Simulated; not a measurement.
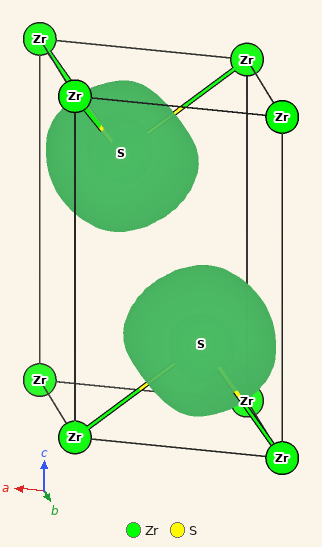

ZrS$_{2}$. Isosurface of the electron localisation function at 0.7 (green), seen at an oblique angle. Only the valence region is drawn (cores and ρ < 0.01 e/Å³ removed). Sticks mark near contacts.

Space group P-3m1; a structure from a database of computed crystals, not necessarily the ambient phase; changed on purpose from its base cell (in-plane strain -0.01, out-of-plane length and atoms relaxed by PAW).

Level of theory: DFT, LDA, PAW with the program's default frozen-core files, scalar-relativistic; relaxation of cell and atoms.

Core electrons are frozen (PAW), and the valence fields are smoothed inside the atomic spheres.

Question: Describe the localisation domains.

Answer: At this value the surface marks out two regions wrapped around S (the valence shell of each), counted in one cell of 3 atoms. Regions shared between cells count once. Profiles from the grid: Zr–S (2.53 Å): the ELF peaks at about 0.85 in the valence shell of S, 0.8 Å from its nucleus, and is about 0.35 at the midpoint.

Timing: the LDA relaxation behind this (3 atoms in its input) took 6.2 s of wall time on one thread of Arm Neoverse V2, with a peak memory of 0.33 GiB. Command: `dft run input.yaml --threads 1 --pin off --max-ram 3072MiB --backend cpu --events-out ev --progress --plain --runs-dir out`. The host was shared, and the program was a development build.
